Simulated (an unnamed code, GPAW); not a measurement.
# Energy-loss spectra of InS (model structure) at finite momentum

What would EELS show for InS (model structure) at finite q? The structure is a model built here, which may or may not match a known phase. The cell is first relaxed with the unnamed code.

Program: GPAW 26.7.0. Level of theory: DFT, LDA, plane-wave PAW (GPAW data sets), scalar-relativistic, RPA, finite momentum transfer. Results are calculated unless marked as measured.

### 1. The structure

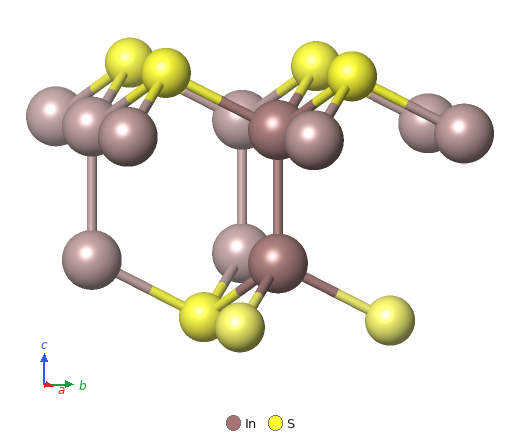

The starting structure, seen from the side, with the c axis up (indium brown, sulfur yellow). Some periodic images of atoms are drawn too.

The cell holds 4 atoms: 2 In and 2 S. Its edges and angles: a = 3.889 Å, b = 3.889 Å, c = 33.659 Å, α = 90.0°, β = 90.0°, γ = 60.0°. All Ga replaced by In in a single layer of GaS. Vacuum lies along c. The height across the vacuum is the one that the program set for its solve, not the one typed.

### 2. Relaxation

Spectra hang on bond lengths, so the cell is first brought to its minimum.

This step: DFT, LDA, plane-wave PAW, default files, scalar-relativistic, relaxation (unnamed code).

Input file input.yaml:

```yaml
crystal:
  lattice:
    - [3.8894005705, -2.9e-09, 0.0]
    - [1.9447002878, 3.3683196981, 0.0]
    - [0.0, 0.0, 20.56739631]
  atoms:
    - { symbol: In, position: [0.6666666667, 0.6666666667, 0.56392366] }
    - { symbol: In, position: [0.6666666667, 0.6666666667, 0.43607634] }
    - { symbol: S, position: [0.0, 0.0, 0.6198394] }
    - { symbol: S, position: [0.3333333333, 0.3333333333, 0.3801606] }
  periodic: [true, true, false]
kpoints:
  mp_grid: { grid: [7, 7, 1] }
scf:
  occupations: { method: fermi_dirac, width: 0.05 }
hamiltonian:
  xc: lda
output:
  forces: true
  stress: true
relax:
  f_tol: 0.02
  max_steps: 50
  cell: {}
```

Launch:

```console
$ dft run input.yaml --threads 1 --pin off --max-ram 4096MiB --backend cpu --events-out ev --progress --plain --runs-dir out
```

Numbers of over 12 decimals in the logs are rounded to 6 here.

Output:

```text
[...]
cell:  # Å, volume = 423.2006 Å³
    - [3.810275, -2.862793316983916e-9, 0]
    - [1.905137, 3.299795, 0]
    - [0, 0, 33.659138]
  atoms:
    - { symbol: In, position: [0.666667, 0.666667, 0.346219] }
    - { symbol: In, position: [0.666667, 0.666667, 0.264830] }
    - { symbol: S, position: [-1.7583297944354906e-17, -2.174050564542679e-17, 0.381251] }
    - { symbol: S, position: [0.333333, 0.333333, 0.229799] }
[key lines of the parts left out:]
SCF converged after 6 iterations
Free energy (F): -12655.323528 eV
Fermi energy:    -5.588132 eV
P = ½ c Tr σ = 0.0236 N/m
```

It took 26 s on 1 thread of Arm Neoverse V2, shared host; peak memory 0.49 GiB.

With the open boundary the program solves in a cell lengthened to 33.7 Å along the normal; volumes below are of that cell.

The steps of the relaxation:

```
step  energy less that of the first step (eV)  largest force component (eV/Å)  volume (Å³)
   1                                   0.0000                          0.8586       440.96
   2                                  -0.0327                          0.5063       428.05
   3                                  -0.0683                          0.1736       425.56
   4                                  -0.0703                          0.0581       422.61
   5                                  -0.0710                          0.0096       423.20
  6*                                  -0.0704                          0.0099       423.20
```

Relaxation steps marked * repeat the geometry before them on a plane-wave basis chosen anew for their cell, so energy and pressure can jump there.

Forces are held to the 12 operations that the run works with; a distortion that breaks them can't arise in this run.

```
cell as run  before  after  change
      a (Å)   3.889  3.810  -2.0 %
      b (Å)   3.889  3.810  -2.0 %
```

The atoms that moved most (Å, along periodic axes as changes of fractional coordinates times the final cell, across vacuum about the mean position):

```
atom     dx     dy      dz  length
  S4  0.000  0.000  -0.084   0.084
  S3  0.000  0.000   0.084   0.084
 In1  0.000  0.000   0.055   0.055
 In2  0.000  0.000  -0.055   0.055
```

Final coordinates:

```
In S
1.0
     3.81027    0.00000    0.00000
     1.90514    3.29979    0.00000
     0.00000    0.00000   33.65914
In S
2 2
Cartesian
  3.8103 2.1999 11.6534
  3.8103 2.1999 8.9140
  0.0000 0.0000 12.8326
  1.9051 1.0999 7.7348
```

The relaxation ends with a largest force component of 0.0099 eV/Å.

### 3. Ground state

First the ground state: is it a metal or has it a gap?

This step: DFT, LDA, plane-wave PAW (GPAW data sets), scalar-relativistic, ground state (GPAW 26.7.0).

The cell differs from the one that the last finished run ended in (c 33.659 → 20.567 Å).

Input file gs.py:

```python
from ase import Atoms
from ase.dft.bandgap import bandgap
from gpaw import GPAW, PW, FermiDirac

atoms = Atoms(['In', 'In', 'S', 'S'],
              cell=[[3.810274882502, -0.000000002864, 0.000000000000],
                    [1.905137443732, 3.299794842216, 0.000000000000],
                    [0.000000000000, 0.000000000000, 20.567396310000]],
              scaled_positions=[[0.666666666667, 0.666666666667, 0.566597484100],
                                [0.666666666667, 0.666666666667, 0.433402515900],
                                [1.000000000000, 1.000000000000, 0.623927619700],
                                [0.333333333333, 0.333333333333, 0.376072380300]],
              pbc=[True, True, False])
atoms.calc = GPAW(mode=PW(400), xc='LDA', kpts={'size': (7, 7, 1), 'gamma': True},
                  occupations=FermiDirac(0.05), maxiter=150, txt='gs.txt')
print('energy (eV)', atoms.get_potential_energy())
print('Fermi level (eV)', atoms.calc.get_fermi_level())
print('valence electrons', atoms.calc.get_number_of_electrons())
print('gap (eV)', bandgap(atoms.calc, output=None)[0])
print('direct gap (eV)', bandgap(atoms.calc, direct=True, output=None)[0])
atoms.calc.write('gs.gpw')
```

Launch:

```console
$ OMP_NUM_THREADS=1 python gs.py
```

Output:

```text
__  _  _
 | _ |_)|_||  |
 |__||  | ||/\| - 26.7.0

Versions:
  Python: 3.12.14
  ASE:    3.29.0
  Numpy:  2.5.5
  Scipy:  1.18.1
  Libxc:  7.0.0

Input parameters:
  mode=PW(ecut=400.0),
  kpts=MonkhorstPack(size=(7, 7, 1), gamma=True),
  maxiter=150,
  occupations=Occupations(name='fermi-dirac', width=0.05, fixmagmom=False),
  xc=XC(name='LDA')

Diagonalizing LCAO Hamiltonian
Converting LCAO to pw mode

[...]
|         24 |         4.301 |     0.000 |
|         25 |         4.301 |     0.000 |

Gap: 1.845 eV
Transition (v -> c):
  (s=0, k=1, n=18, [0.14, 0.14, 0.00]) -> (s=0, k=0, n=19, [0.00, 0.00, 0.00])
Direct/indirect transitions are different
Direct gap: 1.936 eV
Transition at: (s=0, k=0, n=18, [0.00, 0.00, 0.00])
vacuum-level: 4.116  # V

--- standard output ---
energy (eV) -17.902348
Fermi level (eV) -1.473379
valence electrons 38.0
gap (eV) 1.844509
direct gap (eV) 1.935597
[key lines of the parts left out:]
Converged in 10 steps
Free energy:     -17.902348
dipole moment: (-15.118160, -8.728473, 0.000000)  # |e|*Ang
```

Numbers from this step:

| Property | Result |
| --- | --- |
| energy | -17.90 eV |
| Fermi energy | -1.473 eV |
| gap on the k-mesh | 1.845 eV |
| direct gap on the mesh | 1.936 eV |
| electrons | 38 |

There is a gap, 1.84 eV on this mesh (points off the mesh can give less).

### 4. Bands for the response

At the fixed density, many empty bands are solved on the mesh of the response, since the spectrum sums over them.

This step: DFT, LDA, plane-wave PAW (GPAW data sets), scalar-relativistic, bands at fixed density (GPAW 26.7.0).

Input file nscf.py:

```python
from ase.dft.bandgap import bandgap
from gpaw import GPAW, FermiDirac

calc = GPAW('gs.gpw').fixed_density(kpts={'size': (24, 24, 1), 'gamma': True}, nbands=70, convergence={'bands': 64},
                                    occupations=FermiDirac(0.001), txt='nscf.txt')
print('gap (eV)', bandgap(calc, output=None)[0])
print('direct gap (eV)', bandgap(calc, direct=True, output=None)[0])
print('top band over the Fermi level (eV)', min(calc.get_eigenvalues(kpt=k)[63] for k in range(len(calc.get_ibz_k_points()))) - calc.get_fermi_level())
calc.write('full.gpw', mode='all')
```

Launch:

```console
$ OMP_NUM_THREADS=1 python nscf.py
```

Output:

```text
Diagonalizing LCAO Hamiltonian
Converting LCAO to pw mode
convergence criteria:
- Maximum integral of absolute [eigenst]ate change: 4e-08 eV^2 / valence electron
maximum number of iterations: 150

SCF iterations
|iter     |      energy | eigst |  dens |
|iter:   1||             | +3.36 |       |
|iter:   2||             | +2.03 |       |
|iter:   3||             | +1.07 |       |
[...]
|iter:  19||             | -7.13 |       |
|iter:  20||             | -7.34 |       |
|iter:  21||             | -7.57c|       |
SCF steps: 21
  __  _  _
 | _ |_)|_||  |
 |__||  | ||/\| - 26.7.0

Versions:
  Python: 3.12.14
  ASE:    3.29.0
  Numpy:  2.5.5
  Scipy:  1.18.1
  Libxc:  7.0.0

Input parameters:
  mode=PW(ecut=400.0),
  convergence={'bands': 64},
  gpts=array([18, 18, 96]),
  kpts=MonkhorstPack(size=(24, 24, 1), gamma=True),
  maxiter=150,
  nbands=70,
  occupations=Occupations(name='fermi-dirac', width=0.001, fixmagmom=False),
  parallel={},
  xc=XC(name='LDA')

--- standard output ---
gap (eV) 1.829354
direct gap (eV) 1.935597
top band over the Fermi level (eV) 18.040752
```

Numbers from this step:

| Property | Result |
| --- | --- |
| gap on the k-mesh | 1.829 eV |

### 5. Loss at finite momentum

The inverse dielectric function at finite momentum is what electrons and inelastic X-rays measure.

This step: DFT, LDA, plane-wave PAW (GPAW data sets), scalar-relativistic, RPA, finite momentum transfer (GPAW 26.7.0).

Input file eels.py:

```python
import numpy as np
from gpaw.response.df import DielectricFunction

df = DielectricFunction('full.gpw', frequencies={'type': 'nonlinear', 'domega0': 0.03, 'omega2': 8},
                        ecut=30,
                        eta=0.1,
                        nbands=64,
                        truncation='2D',
                        txt='df.txt')
for i, q_c in enumerate([[0.0833333333, 0.0000000000, 0.0000000000], [0.2500000000, 0.0000000000, 0.0000000000], [0.5000000000, 0.0000000000, 0.0000000000]]):
    df.get_eels_spectrum(xc='RPA', q_c=np.array(q_c), filename=f'eels_{i}.csv')
```

Launch:

```console
$ OMP_NUM_THREADS=1 python eels.py
```

Output:

```text
Using integrator: PointIntegrator
NonLinearFrequencyDescriptor(from 0.000 to 34.562 eV, 414 points)
Nonperiodic BCs:  [False False  True]
Using integrator: PointIntegrator
NonLinearFrequencyDescriptor(from 0.000 to 34.562 eV, 414 points)
Nonperiodic BCs:  [False False  True]

Calculating chi0 body with:
    Ground state adapter containing:
    Number of spins: 1
    Number of kpoints: 576
    Number of irreducible kpoints: 61
    Number of completely occupied states: 19
    Number of partially occupied states: 19

    Linear response parametrization:
    q_c: [0.0833333333, 0.0, 0.0]
    Number of frequency points: 414
    Planewave cutoff: 30.0
    Number of bands: 64
    Number of planewaves: 99
    Broadening (eta): 0.1

Integrating chi0 body.

Symmetries of q_c:
    Direct symmetries (Uq -> q): 2
    Indirect symmetries (TUq -> q): 0
In total 2 allowed symmetries.

300 groups of equivalent kpoints. 47.916667% reduction.

Integral kind: spectral function
```

Read-outs, printed or worked out from the files:

```
centre of weight of the strongest loss peak in the window : 10.96 eV
```

The momentum lies along (0.87, -0.50, 0.00); shown as far as the bands summed reach, 18 eV; for a sheet the height is as the program scales it. Table of loss function −Im 1/ε(q,E) by energy loss; read off at these points:

```
energy loss (eV)  q = 0.16 Å⁻¹  q = 0.48 Å⁻¹  q = 0.95 Å⁻¹
             0.0             0             0             0
             1.0       0.00202        8.4e-4        5.7e-4
             2.0       0.00572       0.00248       0.00175
             3.0        0.0702        0.0259        0.0172
             4.0        0.0859        0.0451        0.0390
             5.0         0.206        0.0661        0.0419
             6.0         0.264         0.121        0.0682
             7.0         0.603         0.153         0.101
             8.0         0.760         0.255        0.0879
             9.0         0.821         0.249         0.145
            10.0          1.08         0.330         0.191
            11.0          1.19         0.381         0.206
            12.0          1.37         0.498         0.181
            13.0         0.720         0.657         0.241
            14.0         0.567         0.714         0.267
            14.1         0.538         0.724         0.271
            15.0         0.396         0.604         0.263
            16.0         0.370         0.461         0.272
            17.0         0.378         0.445         0.325
```

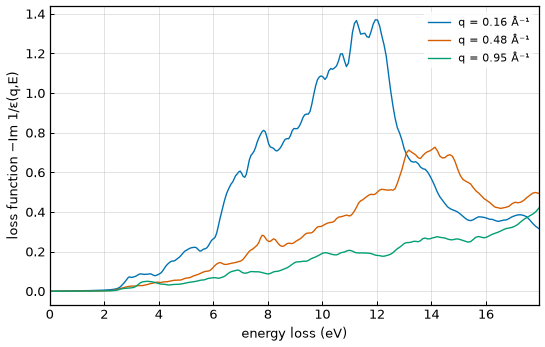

Loss function −Im 1/ε(q,E) against energy loss.

The loss function −Im 1/ε(q,E) (q = 0.16 Å⁻¹) has its highest peak at 11.9 eV.

### 6. Summary of results

| Quantity | Value |
| --- | --- |
| centre of weight of the strongest loss peak in the window (loss at finite momentum, q = 0.16 per Å) | 11.0 eV |

**Reading.** At q = 0.16 Å⁻¹ the loss function has distinct maxima near 7.8 eV, 10.7 eV, 11.2 eV and 12.0 eV. Heights and fine structure depend on the k-mesh and the broadening typed. The window ends at 18 eV, and stronger loss can lie above it. Excitons are missing, and the LDA gap sets the onset of loss too low as a rule.

[Machine, clock and banner lines and Python warnings are left out of the logs.]

[Logs are printed without paths, hosts, clocks, repeated set-up lines and the standing remarks that a program may print on its own settings, such as how far it seeks lower states.]

[Hosts, paths, dates, database ids (printed as entryN), source tags and the programs' standing remarks are cut or masked in the printed files.]
